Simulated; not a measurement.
# Run report: Ta12Si, geometry relaxation (part 1 of 3)

The run: geometry relaxation of Ta12Si (slab, 13 atoms in the cell). Method and program: DFT LDA, scalar-relativistic, plane waves, PAW, PAW set soft_1, no spin polarisation.

The structure derives from an entry of the Crystallography Open Database. The input holds or restrains some coordinates. Forces given for the steps count only the free coordinates.

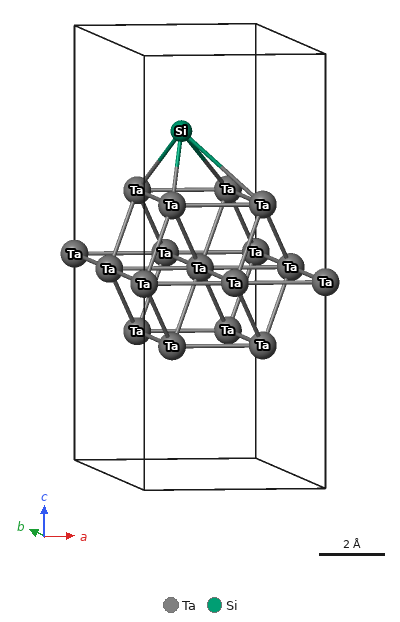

*The input geometry (ball-and-stick view of the cell of the calculation, with the vacuum cut short, seen slightly off an axis). An atom can appear more than once, as a periodic image.*

Input file
```yaml
crystal:
  lattice:
    - [5.634101669, 0.0, 0.0]
    - [-1.8780338897, 5.3118819947, 0.0]
    - [0.0, 0.0, 19.9444203651]
  atoms:
    - { symbol: Ta, position: [0.25, 0.25, 0.2005573452] }
    - { symbol: Ta, position: [0.25, 0.75, 0.2005573452] }
    - { symbol: Ta, position: [0.75, 0.25, 0.2005573452] }
    - { symbol: Ta, position: [0.75, 0.75, 0.2005573452] }
    - { symbol: Ta, position: [0.0, 0.0, 0.3119800438] }
    - { symbol: Ta, position: [0.0, 0.5, 0.3119800438] }
    - { symbol: Ta, position: [0.5, 0.0, 0.3119800438] }
    - { symbol: Ta, position: [0.5, 0.5, 0.3119800438] }
    - { symbol: Ta, position: [0.25, 0.25, 0.4233976325] }
    - { symbol: Ta, position: [0.25, 0.75, 0.4233976325] }
    - { symbol: Ta, position: [0.75, 0.25, 0.4233976325] }
    - { symbol: Ta, position: [0.75, 0.75, 0.4233976325] }
    - { symbol: Si, position: [0.3333333333, 0.3333333333, 0.5367125326] }
basis:
  ecutwfc: 420
kpoints:
  mp_grid: { grid: [5, 5, 1] }
hamiltonian:
  xc: lda
  pseudopotentials: { kind: paw, paw: { folder: soft_1 } }
scf:
  occupations: { method: gaussian, width: 0.1 }
output:
  forces: true
  eigenvalues: true
  write_density: true
  write_potential: true
  elf: true
  volumetric_format: npy
relax:
  adjacent_minimum: "off"
  f_tol: 0.025
  max_steps: 30
  constraints: [{ sites: [0, 1, 2, 3, 4, 5, 6, 7] }, { sites: [12], fix: xy }]
efield:
  axis: 3
  dipole_correction: true
  ramp_width: 0.04
```

Run on 4 threads of Arm Neoverse N1, 98 GiB of memory available, shared host.

Launch command:
```bash
dft run input.yaml --threads 4 --pin off --max-ram 12288MiB --backend cpu --events-out ev --progress --plain --runs-dir out
```

Output
```
Warning: [file] the record states the generating functional pbe (its physics header spells it `PBE`), which answers neither for hamiltonian.xc's functional nor for the lda family's — results may be inconsistent (PPs are generated against a specific XC)
Warning: [file] the record states the generating functional pbe (its physics header spells it `PBE`), which answers neither for hamiltonian.xc's functional nor for the lda family's — results may be inconsistent (PPs are generated against a specific XC)
Engine: dft, aarch64-unknown-linux-gnu
Pseudopotentials: kind: paw
Pseudopotential: Ta, paw, valence charge 13, recommended cutoff 420 eV (normal), [file]
Pseudopotential: Si, paw, valence charge 4, recommended cutoff 420 eV (normal), [file]
Functional definition: SPW92
  exchange = slater_x
  correlation = pw_c
Crystal: 13 atoms, lattice volume = 596.890 Å³
Basis set: ecut = 420 eV, 11703 PW (Γ)
Bands: 96, of which v1, the nominal top of the filled ones, is band 80 counted from 1 (79 counted from 0)
Symmetry: 2 space group operations
Space group: Cm (ITA 8), of the structure as read, at distance tolerance 8.4e-5 Å
k-points: 9 of 25 (time reversal used)
Non-local potential: Ta, projectors of the file, l = 0: 3, l = 1: 2, l = 2: 2, l = 3: 1
Non-local potential: Si, projectors of the file, l = 0: 2, l = 1: 2, l = 2: 1
PAW form: soft (Blöchl's): semilocal exchange-correlation on the pseudo side does not see the compensation charge
PAW frozen core: Ta, regenerated for the run's functional, and the local potential with it (the file was generated under x = pbe(κ = 0.804, μ = 0.2195149727645171), c = pbe(β = 0.06672455060314922))
PAW frozen core: Si, regenerated for the run's functional, and the local potential with it (the file was generated under x = pbe(κ = 0.804, μ = 0.2195149727645171), c = pbe(β = 0.06672455060314922))
PAW one-centre angular grid: Ta, 590 points (default); XC on 64 Gauss nodes
PAW one-centre angular grid: Si, 110 points (default); XC on 64 Gauss nodes
Initial density: superposition of atomic densities (neutral atoms: chi_scale 0, normalization atom)
Initial wavefunctions: pseudopotential atomic-orbital guess
Functional: x = slater, c = lda
SCF iter   1: F=—  HF=-116809.642433 eV  |F-HF|=—  |Δ(HF+E_count)|=         —  Δρ=4.28e-2  dr2=1.18e2  ethr=3.10e-3  p=-0.000 e·Å  D=-1.39e-6 V/Å  ΔV_dip=0.00 eV  dr2_dipole=9.85e-1  V_vac-E_F(+/−)=7.85/7.85 eV  ⟨swp⟩=10.1  Hψ=4506  notcnv=0
efield: sawtooth ramp at fractional position 0.8486 (placed from the atoms, in the widest stretch of the axis that holds none; the zero of the levels goes with the place), width 0.0400; the density the first Hamiltonian is built on has a dipole p = -0.000 e·Å; the dipole correction subtracts the counter field D = -1.39e-6 V/Å, which shifts the + side's vacuum level by +0.00 eV against the − side's; the planar-averaged density in the ramp window peaks in size at 1.4e-6 e/Å³
preconditioner: auto → LDOS  [metal: Δε(μ)=0.031 eV  Ē_g=4.380 eV  σ=0.100 eV  W_gap=0.17  n_scr=92 (ndim 8)  ℏωp=12.2 eV  f_vac=0.512  D(μ)=12.69/eV (n_scr^D=72)  β→1.0]
SCF iter   2: F=—  HF=-116804.820970 eV  |F-HF|=—  |Δ(HF+E_count)|=    4.82e0  Δρ=3.79e-2  dr2=9.24e1  ethr=3.10e-3  p=0.427 e·Å  D=1.30e-1 V/Å  ΔV_dip=-2.58 eV  dr2_dipole=1.14e1  V_vac-E_F(+/−)=1.81/4.40 eV  ⟨swp⟩=7.6  Hψ=2464  notcnv=0  defer=60
SCF iter   3: F=—  HF=-116798.278053 eV  |F-HF|=—  |Δ(HF+E_count)|=    6.54e0  Δρ=7.02e-3  dr2=1.66e0  ethr=3.10e-3  p=0.019 e·Å  D=5.90e-3 V/Å  ΔV_dip=-0.12 eV  dr2_dipole=1.44e-1  V_vac-E_F(+/−)=5.36/5.48 eV  ⟨swp⟩=5.2  Hψ=2058  notcnv=0  defer=62
SCF iter   4: F=—  HF=-116798.127253 eV  |F-HF|=—  |Δ(HF+E_count)|=   1.51e-1  Δρ=2.24e-3  dr2=7.75e-2  ethr=1.04e-3  p=0.017 e·Å  D=5.09e-3 V/Å  ΔV_dip=-0.10 eV  dr2_dipole=2.94e-2  V_vac-E_F(+/−)=5.05/5.16 eV  ⟨swp⟩=2.3  Hψ=1303  notcnv=0  defer=64
SCF iter   5: F=—  HF=-116798.118480 eV  |F-HF|=—  |Δ(HF+E_count)|=   8.77e-3  Δρ=9.10e-4  dr2=1.62e-2  ethr=4.84e-5  p=0.001 e·Å  D=1.83e-4 V/Å  ΔV_dip=-0.00 eV  dr2_dipole=1.94e-4  V_vac-E_F(+/−)=5.04/5.05 eV  ⟨swp⟩=3.8  Hψ=1737  notcnv=0  defer=64
SCF iter   6: F=—  HF=-116798.116832 eV  |F-HF|=—  |Δ(HF+E_count)|=   1.65e-3  Δρ=3.02e-4  dr2=1.10e-3  ethr=1.01e-5  p=0.002 e·Å  D=6.92e-4 V/Å  ΔV_dip=-0.01 eV  dr2_dipole=9.13e-6  V_vac-E_F(+/−)=5.05/5.06 eV  ⟨swp⟩=2.0  Hψ=1230  notcnv=0  defer=64
SCF iter   7: F=—  HF=-116798.117044 eV  |F-HF|=—  |Δ(HF+E_count)|=   2.12e-4  Δρ=9.80e-5  dr2=1.13e-4  ethr=6.90e-7  p=0.003 e·Å  D=7.97e-4 V/Å  ΔV_dip=-0.02 eV  dr2_dipole=3.34e-6  V_vac-E_F(+/−)=5.04/5.06 eV  ⟨swp⟩=2.3  Hψ=1487  notcnv=0  defer=64
SCF iter   8: F=-116798.117039 eV  HF=-116798.117044 eV  |F-HF|=5.52e-6  |Δ(HF+E_count)|=   1.01e-7  Δρ=3.39e-5  dr2=1.27e-5  ethr=9.77e-9  p=0.003 e·Å  D=8.77e-4 V/Å  ΔV_dip=-0.02 eV  dr2_dipole=5.25e-8  V_vac-E_F(+/−)=5.04/5.06 eV  ⟨swp⟩=30.2  Hψ=10846  notcnv=0
SCF 1 converged in 8 iterations: F = -116798.117039 eV  dr2 = 1.27e-5
  greatest PAW one-centre occupation: 0.999 electrons in one spin orbital (limit 2), on the Ta atom at site 4 (counted from 0), in its partial waves of l = 0
relax step   1: F+E_penalty+E_count = -116798.11703856 eV  Δ(F+E_penalty+E_count) = +0.000e0 eV  max|allowed force component| = 1.758e0 eV/Å  Δτ_max = 0.0000 Å  (8 SCF iters, dr2 threshold 1.56e-5 eV, accepted)
Initial density: handed on by an earlier stage of this run
Initial wavefunctions: those handed on with the density
iter 1 solved again at ethr=4.50e-4 eV; its pass at ethr=3.10e-3 eV (dr2=7.20e-1 eV) is discarded
SCF iter   1: F=—  HF=-116798.437267 eV  |F-HF|=—  |Δ(HF+E_count)|=         —  Δρ=8.66e-3  dr2=7.39e-1  ethr=4.50e-4  p=0.003 e·Å  D=8.77e-4 V/Å  ΔV_dip=-0.02 eV  dr2_dipole=2.62e-3  V_vac-E_F(+/−)=5.00/5.02 eV  ⟨swp⟩=2.1  Hψ=2924  notcnv=0  defer=58
efield: sawtooth ramp at fractional position 0.8486 (handed on by an earlier solve), width 0.0400; the density the first Hamiltonian is built on has a dipole p = 0.003 e·Å; the dipole correction subtracts the counter field D = 8.77e-4 V/Å, which shifts the + side's vacuum level by -0.02 eV against the − side's; the planar-averaged density in the ramp window peaks in size at 5.8e-6 e/Å³
preconditioner: auto → LDOS  [metal: Δε(μ)=0.007 eV  Ē_g=3.741 eV  σ=0.100 eV  W_gap=0.04  n_scr=92 (ndim 8)  ℏωp=12.2 eV  f_vac=0.521  D(μ)=16.34/eV (n_scr^D=94)  β→1.0]
SCF iter   2: F=—  HF=-116798.327559 eV  |F-HF|=—  |Δ(HF+E_count)|=   1.10e-1  Δρ=4.33e-3  dr2=2.18e-1  ethr=4.50e-4  p=-0.002 e·Å  D=-4.73e-4 V/Å  ΔV_dip=0.01 eV  dr2_dipole=1.58e-3  V_vac-E_F(+/−)=5.04/5.03 eV  ⟨swp⟩=2.8  Hψ=1522  notcnv=0  defer=58
SCF iter   3: F=—  HF=-116798.280410 eV  |F-HF|=—  |Δ(HF+E_count)|=   4.71e-2  Δρ=1.28e-3  dr2=2.76e-2  ethr=1.36e-4  p=-0.000 e·Å  D=-1.62e-5 V/Å  ΔV_dip=0.00 eV  dr2_dipole=1.00e-3  V_vac-E_F(+/−)=5.02/5.02 eV  ⟨swp⟩=2.7  Hψ=1541  notcnv=0  defer=58
SCF iter   4: F=—  HF=-116798.275330 eV  |F-HF|=—  |Δ(HF+E_count)|=   5.08e-3  Δρ=3.51e-4  dr2=1.40e-3  ethr=1.73e-5  p=-0.001 e·Å  D=-3.90e-4 V/Å  ΔV_dip=0.01 eV  dr2_dipole=1.77e-5  V_vac-E_F(+/−)=5.03/5.02 eV  ⟨swp⟩=3.3  Hψ=1565  notcnv=0  defer=58
SCF iter   5: F=—  HF=-116798.275262 eV  |F-HF|=—  |Δ(HF+E_count)|=   6.82e-5  Δρ=1.02e-4  dr2=1.37e-4  ethr=8.74e-7  p=-0.002 e·Å  D=-5.56e-4 V/Å  ΔV_dip=0.01 eV  dr2_dipole=1.19e-6  V_vac-E_F(+/−)=5.03/5.02 eV  ⟨swp⟩=2.1  Hψ=1336  notcnv=0  defer=58
SCF iter   6: F=-116798.275256 eV  HF=-116798.275262 eV  |F-HF|=6.06e-6  |Δ(HF+E_count)|=   7.19e-7  Δρ=3.50e-5  dr2=1.43e-5  ethr=6.25e-8  p=-0.002 e·Å  D=-6.22e-4 V/Å  ΔV_dip=0.01 eV  dr2_dipole=1.41e-7  V_vac-E_F(+/−)=5.03/5.02 eV  ⟨swp⟩=27.1  Hψ=10380  notcnv=0
SCF 2 converged in 6 iterations: F = -116798.275256 eV  dr2 = 1.43e-5
  greatest PAW one-centre occupation: 0.999 electrons in one spin orbital (limit 2), on the Ta atom at site 6 (counted from 0), in its partial waves of l = 0
relax step   2: F+E_penalty+E_count = -116798.27525617 eV  Δ(F+E_penalty+E_count) = -1.582e-1 eV  max|allowed force component| = 1.138e0 eV/Å  Δτ_max = 0.1998 Å  (6 SCF iters, dr2 threshold 1.00e-4 eV, accepted)
SCF iter   1: F=—  HF=-116798.353502 eV  |F-HF|=—  |Δ(HF+E_count)|=         —  Δρ=2.54e-3  dr2=6.47e-2  ethr=4.44e-4  p=-0.002 e·Å  D=-6.22e-4 V/Å  ΔV_dip=0.01 eV  dr2_dipole=8.27e-3  V_vac-E_F(+/−)=5.04/5.03 eV  ⟨swp⟩=4.1  Hψ=1622  notcnv=0  defer=54
efield: sawtooth ramp at fractional position 0.8486 (handed on by an earlier solve), width 0.0400; the density the first Hamiltonian is built on has a dipole p = -0.002 e·Å; the dipole correction subtracts the counter field D = -6.22e-4 V/Å, which shifts the + side's vacuum level by +0.01 eV against the − side's; the planar-averaged density in the ramp window peaks in size at 5.8e-6 e/Å³
preconditioner: auto → LDOS  [metal: Δε(μ)=0.052 eV  Ē_g=3.751 eV  σ=0.100 eV  W_gap=0.28  n_scr=92 (ndim 8)  ℏωp=12.2 eV  f_vac=0.521  D(μ)=16.88/eV (n_scr^D=102)  β→1.0]
SCF iter   2: F=—  HF=-116798.345460 eV  |F-HF|=—  |Δ(HF+E_count)|=   8.04e-3  Δρ=1.36e-3  dr2=2.54e-2  ethr=4.04e-5  p=-0.004 e·Å  D=-1.19e-3 V/Å  ΔV_dip=0.02 eV  dr2_dipole=1.30e-3  V_vac-E_F(+/−)=5.05/5.03 eV  ⟨swp⟩=3.0  Hψ=1654  notcnv=0  defer=54
SCF iter   3: F=—  HF=-116798.340640 eV  |F-HF|=—  |Δ(HF+E_count)|=   4.82e-3  Δρ=3.86e-4  dr2=3.29e-3  ethr=1.59e-5  p=-0.005 e·Å  D=-1.46e-3 V/Å  ΔV_dip=0.03 eV  dr2_dipole=5.47e-4  V_vac-E_F(+/−)=5.05/5.02 eV  ⟨swp⟩=2.8  Hψ=1400  notcnv=0  defer=54
SCF iter   4: F=—  HF=-116798.340094 eV  |F-HF|=—  |Δ(HF+E_count)|=   5.46e-4  Δρ=1.05e-4  dr2=1.95e-4  ethr=2.06e-6  p=-0.005 e·Å  D=-1.64e-3 V/Å  ΔV_dip=0.03 eV  dr2_dipole=5.84e-5  V_vac-E_F(+/−)=5.05/5.02 eV  ⟨swp⟩=3.1  Hψ=1463  notcnv=0  defer=54
SCF iter   5: F=-116798.340077 eV  HF=-116798.340083 eV  |F-HF|=6.18e-6  |Δ(HF+E_count)|=   1.11e-5  Δρ=3.01e-5  dr2=9.47e-6  ethr=5.06e-8  p=-0.006 e·Å  D=-1.67e-3 V/Å  ΔV_dip=0.03 eV  dr2_dipole=1.64e-6  V_vac-E_F(+/−)=5.05/5.02 eV  ⟨swp⟩=24.8  Hψ=9969  notcnv=0
SCF 3 converged in 5 iterations: F = -116798.340077 eV  dr2 = 9.47e-6
relax step   3: F+E_penalty+E_count = -116798.34007711 eV  Δ(F+E_penalty+E_count) = -6.482e-2 eV  max|allowed force component| = 3.052e-1 eV/Å  Δτ_max = 0.0783 Å  (5 SCF iters, dr2 threshold 8.09e-5 eV, accepted)
```

Timing: the LDA relaxation behind this (13 atoms in its input) took 2.9 min (wall time) on 4 threads of Arm Neoverse N1. The machine was shared, and the program was a development build.
